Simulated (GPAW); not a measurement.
# CaF2 (Fm-3m): refractive index against wavelength

The refractive index of CaF2 (Fm-3m) below the direct gap (7.15 eV on the mesh) is read from one computed spectrum, n = √(Re ε).

Cell: a, b, c = 3.862, 3.862, 3.862 Å (primitive vectors), 3 atoms.

Method: GPAW 26.7.0, LDA, RPA, k-mesh 10×10×10, local fields up to 50 eV, Lorentzian half width 0.15 eV.

Launch of the response step: `OMP_NUM_THREADS=1 python df.py`. The run took 51 s, its band step included, on 1 thread of Arm Neoverse V1, on a shared host.

| wavelength (nm) | photon energy E (eV) | n |
| --- | --- | --- |
| 532 | 2.331 | 1.5185 |
| 450 | 2.755 | 1.5249 |
| 405 | 3.061 | 1.5304 |
| 365 | 3.397 | 1.5373 |
| 308 | 4.025 | 1.5533 |
| 266 | 4.661 | 1.5744 |
| 248 | 4.999 | ? |

In the single-oscillator model n² − 1 = E₀E_d/(E₀² − E²), so 1/(n² − 1) = E₀/E_d − E²/(E₀E_d) is linear in E².

Working, on the rows shown:

| x = E² (eV²) | y = 1/(n² − 1) |
| --- | --- |
| 5.43137 | 0.765789 |
| 7.59115 | 0.754535 |
| 9.37179 | 0.745088 |
| 11.5384 | 0.733519 |
| 16.2043 | 0.707844 |
| 21.7255 | 0.676254 |

Means: x̄ = 11.977, ȳ = 0.7305. Σ(x − x̄)(y − ȳ) = -1, Σ(x − x̄)² = 182. Slope = -1 / 182 = -0.005497; intercept = ȳ − slope · x̄ = 0.79635. Turned back into n, the line misses the rows shown by at most 0.00046.

What does the fit predict for the withheld row, and how well does it do?

At x = 24.994 the line gives y = 0.65895, that is 1.5867. The run gave 1.5882, so the extrapolation is off by 0.0015, 2 % of the range in the table.

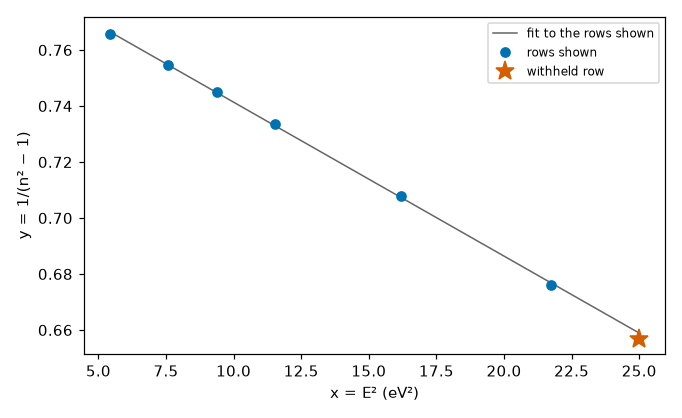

Refitted with all rows, the slope is -0.005568 and the intercept 0.79703. These give E₀ = √(intercept/−slope) = 11.96 eV and E_d = E₀/intercept = 15.0 eV; E₀ is 1.7 times the direct gap. The electronic limit at long wavelengths, without lattice vibrations, is n = √(1 + 1/intercept) = 1.502. Excitons are left out; LDA gaps are as a rule too small. The values come from a sum over the points of one k-mesh and carry its error, which grows as the direct gap shrinks. This version of GPAW has incomplete matrix elements in the optical limit, which can lower ε − 1 by up to a tenth where first-row anions or d states rule.
